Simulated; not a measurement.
Geometry relaxation of H2

The run: geometry relaxation of H2. Method and program: RKS PBE0-D4/def2-TZVP.

Figures and captions count atoms from 1; the log counts them from 0 in places.

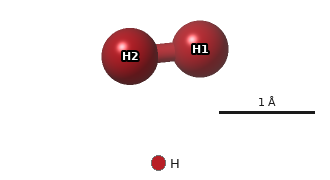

The structure as given in the input (ball-and-stick view, seen at a tilt; atoms are numbered from 1 in the order of the input). Bond lengths as drawn: H–H 0.75 Å.

**Input file**
```yaml
crystal:
  periodic: [false, false, false]
  atoms:
    - {symbol: H, position_ang: [-2.041766, -1.654730, -1.824316]}
    - {symbol: H, position_ang: [-1.605561, -1.144853, -1.488856]}
basis:
  gaussian: {orbitals: def2-TZVP}
hamiltonian: {xc: pbe0, dispersion: d4}
relax: {f_tol: 0.005, max_steps: 200}
```

Machine: 8 threads of Arm Neoverse V2, 23 GiB of memory available, shared host.

Launch command:
```bash
dft run in.yaml --threads 8 --pin off --events-out ev --progress --plain --max-ram 19148MiB
```

**The program's output**
```
Functional definition: PBE0
  name "PBE0"
  cite "Adamo & Barone, J. Chem. Phys. 110, 6158 (1999) doi:10.1063/1.478522"
  cite "Perdew, Burke & Ernzerhof, Phys. Rev. Lett. 77, 3865 (1996) doi:10.1103/PhysRevLett.77.3865"
  parent pbe
  parameter a = 0.25
  parameter kappa = 0.804
  parameter beta = 0.06672455060314922
  exchange = (1 - a)*pbe_x(kappa = kappa, mu = beta*pi^2/3) + a*exact_x
  correlation = pbe_c(beta = beta)
88 factors; their error is unknown
mean field evaluation 1: about -31.7052 eV, gradient 5.0e0 eV
mean field evaluation 2: about -31.7885 eV, gradient 7.3e-1 eV
mean field evaluation 4: about -31.7883 eV, gradient 5.9e-2 eV
mean field evaluation 8: about -31.7884 eV, gradient 1.7e-5 eV
mean field -31.78835450 eV, -1.1682004808 hartree, gradient 1.7e-5 eV, S^2 0.000000; 0 other end points of the search recorded, 0 dependent functions left out
the calculation of the forces begins
reference -31.78837039 eV, -1.1682010647 hartree; 1, 1 occupied and 11, 11 virtual orbitals, 88 factors
relax step   1: F+E_penalty+E_count = -31.78996249 eV  Δ(F+E_penalty+E_count) = +0.000e0 eV  max|allowed force component| = 9.866e-2 eV/Å  Δτ_max = 0.0000 Å  (15 SCF iters, accepted)
these checks for a lower state are left out or cut short: starts, cluster_reference, orbital_swaps, neighbouring_geometries, increment
88 factors; their error is unknown
mean field evaluation 16: about -31.7887 eV, gradient 8.2e-6 eV
mean field -31.78865264 eV, -1.1682114373 hartree, gradient 8.2e-6 eV, S^2 0.000000; 0 other end points of the search recorded, 0 dependent functions left out
the calculation of the forces begins
reference -31.78866850 eV, -1.1682120203 hartree; 1, 1 occupied and 11, 11 virtual orbitals, 88 factors
relax step   2: F+E_penalty+E_count = -31.79025920 eV  Δ(F+E_penalty+E_count) = -2.967e-4 eV  max|allowed force component| = 1.791e-3 eV/Å  Δτ_max = 0.0020 Å  (18 SCF iters, accepted)
88 factors; their error is unknown
mean field -31.78865264 eV, -1.1682114373 hartree, gradient 8.1e-6 eV, S^2 0.000000; 1 other end points of the search recorded, 0 dependent functions left out
the calculation of the forces begins
reference -31.78866850 eV, -1.1682120203 hartree; 1, 1 occupied and 11, 11 virtual orbitals, 88 factors
Total energy: -31.79027507 eV, -1.1682710604 hartree
Atom 0 at    -2.040603    -1.653371    -1.823422 Å, force     0.001533     0.001791     0.001179 eV/Å
Atom 1 at    -1.606724    -1.146212    -1.489750 Å, force    -0.001533    -0.001791    -0.001179 eV/Å
Dipole moment:    -0.000000    -0.000000    -0.000000 e Å
```

**Trajectory as extended XYZ (Å, eV, eV/Å), 2 frames, from step=1 to step=2**
```
2
Properties=species:S:1:pos:R:3:forces:R:3 step=1 energy=-31.78996
H    -2.0418   -1.6547   -1.8243    0.0844   0.0987   0.0649
H    -1.6056   -1.1449   -1.4889   -0.0844  -0.0987  -0.0649
2
Properties=species:S:1:pos:R:3:forces:R:3 step=2 energy=-31.79026
H    -2.0406   -1.6534   -1.8234    0.0015   0.0018   0.0012
H    -1.6067   -1.1462   -1.4897   -0.0015  -0.0018  -0.0012
```

**Results in brief**

```json
{"quantity": "outcome", "value": "converged"}
{"quantity": "total energy", "value": "−31.7903 eV"}
{"quantity": "mean-field energy", "value": "−31.7887 eV"}
{"quantity": "dispersion energy", "value": "−0.0016 eV"}
{"quantity": "SCF solution under orbital rotations", "value": "stable"}
{"quantity": "largest force (length of the vector) at the end", "value": "0.003 eV/Å"}
{"quantity": "dipole moment", "value": "0.00 D"}
{"quantity": "peak memory", "value": "0.6 GiB"}
```
